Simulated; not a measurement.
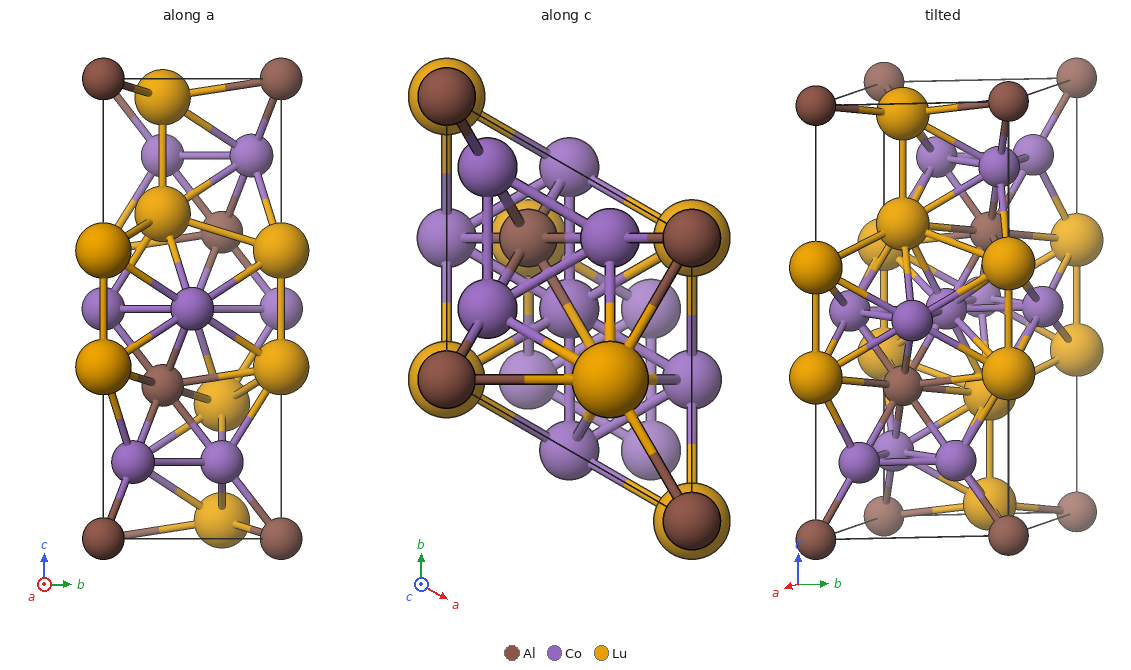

This ball-and-stick model is shown along the a axis, along the c axis and slightly off an axis. The wireframe shows the conventional unit cell.

What is this?

- Its composition is Lu2AlCo3.
- Space group R-3m (No. 166), lattice rhombohedral (trigonal R).
- The cell comprises 3 formula units: 6 Lu, 3 Al, 9 Co.
- Each Al has six Co and six Lu. Each Co atom is coordinated by six Lu, four Co and two Al. The neighbours of Lu are nine Co, four Lu and three Al.
- The bonds build a three-dimensional framework.

Starting structure: a structure listed in the Materials Project. Earlier steps of the study, as a rule a relaxation of our own, may have changed the cell and positions, so they can lie some per cent off the listed ones. An electronic-structure calculation with the program was run on it.

The PBEsol single point behind this (24 atoms in its input) needed 9.3 s of wall time on 8 threads of Arm Neoverse V2, with a peak memory of 2.4 GiB. The host was shared, and the program was a development build.
